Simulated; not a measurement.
# Which axis? Three views of SrC₆

SrC₆ in the hexagonal space group P6₃/mmc, a = 4.292 Å and c = 9.568 Å. The picture shows the structure after relaxing cell and atoms with LDA.

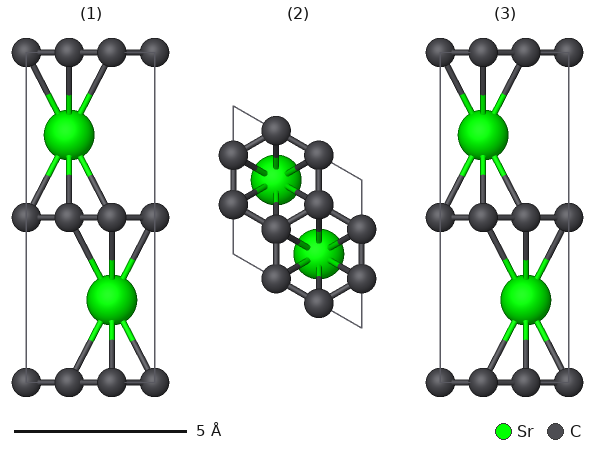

## Read from the plot

1. Which panel looks down c?

## Answers

1. Panel (2). Down c the outline of a hexagonal cell is a rhombus with angles of 60° and 120°, 4.29 Å on a side. The other two show rectangles of 3.72 by 9.57 Å, since a and b make an angle of 120° and so one of them is seen foreshortened.

Atoms that lie behind one another merge in such a view: the 32 balls drawn show at 14 places down a, 14 places down b and 12 places down c.

Whether SrC₆ takes this structure at room conditions isn't tested here.

Run time: 2.6 min on 4 threads of Intel Xeon at 2.50GHz (Skylake/Cascade Lake), shared host (cell relaxation, LDA, SrC6, 14 atoms, k-mesh 12×12×6, cutoff 420 eV).
